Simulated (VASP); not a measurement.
BiClO

```
CELL_PARAMETERS angstrom
3.88551 0.00000 0.00000
0.00000 3.88551 0.00000
0.00000 0.00000 7.34890
ATOMIC_POSITIONS crystal
Bi 0.00000 0.50000 0.67096
Bi 0.50000 0.00000 0.32904
Cl 0.50000 0.00000 0.85280
Cl 0.00000 0.50000 0.14720
O 0.50000 0.50000 0.50000
O 0.00000 0.00000 0.50000
```

Space group P4/nmm; not relaxed (largest force 0.4 eV/Å); computed pressure about 4 GPa in this cell.

The calculation used Kohn-Sham DFT of a periodic cell, PBE, VASP PAW PBE potentials, recommended in VASP 6.6.1.

Q: What will maps of the valence pseudo-density and electron localisation function show?

A: Bi–O (2.31 Å): ρ is about 0.49 e/Å³ halfway; the ELF peaks at about 0.85 in the valence shell of O, 0.6 Å from its nucleus, and drops to about 0.25 between the two atoms: no localised pair shows between them.

Q: Does the calculation give a band gap?

A: It is gapped, with a Kohn–Sham gap of 2.6 eV on the k-point mesh (the band edges may lie off the mesh, which would make the gap smaller).

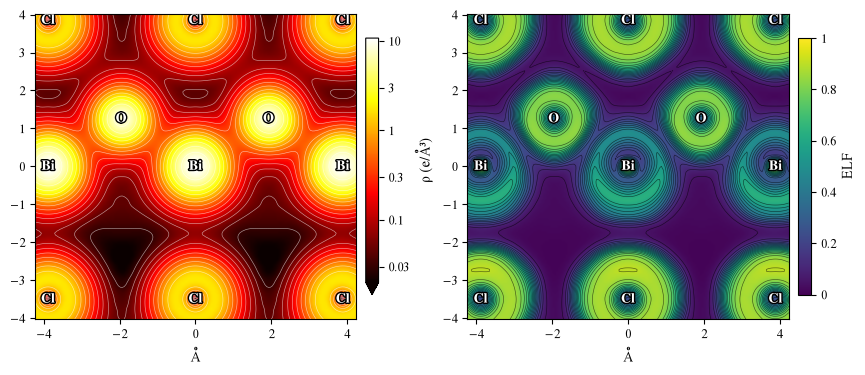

Computed valence pseudo-density and electron localisation function on the (100) plane of the conventional cell, in this order. 

In a PAW calculation such maps are meaningful between the atoms, not at the nuclei.

Run time: the PBE single point behind this (6 atoms in its input) needed 59 s of wall time on one MPI rank of Intel Xeon 6975P-C (Granite Rapids). Launch command: `mpirun -np 1 vasp_std > vasp.out`. The host was shared with other jobs.
